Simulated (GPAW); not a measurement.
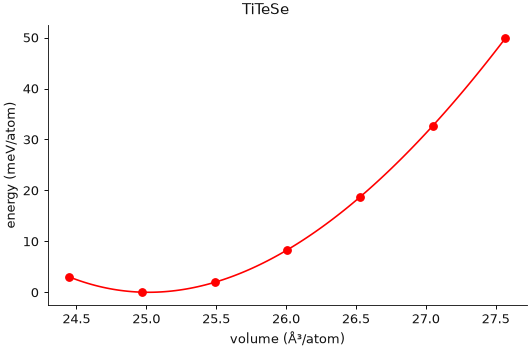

Calculation (GPAW 26.7.0): PAW DFT in plane waves, on a grid or in atomic orbitals, no spin polarisation; energies at scaled volumes of the given cell, shape and fractions fixed, counted from the fit's minimum, third-order Birch-Murnaghan fit. Level: PBEsol.

k mesh 8×8×4; occupations Fermi–Dirac; smearing width 0.05 eV; potentials PAW data sets made by gpaw setup for the functional; wave cutoff 600 eV; program settings basis pw.

Cell as given: a = 3.685 Å, b = 3.685 Å, c = 6.635 Å, α = 90.00°, β = 90.00°, γ = 120.00°; 3 atoms.

Energy against volume for TiTeSe, space group P3m1 (No. 156).

A third-order Birch–Murnaghan fit gives V0 = 25.02 Å³/atom, B0 = 72.3 GPa and B′ = 4.1. The energy is 3.01 meV/atom at volume 24.45 Å³/atom and 49.92 meV/atom at 27.57 Å³/atom; the lowest computed point is at volume 24.97 Å³/atom (0.03 meV/atom).

Note: shape and atomic fractions are frozen while scaling, which makes layered, chain and framework solids too stiff.

The PBEsol equation of state behind this (3 atoms in its input) needed 4.5 min on one thread of Arm Neoverse V2. The host was shared with other jobs, which can slow a run.
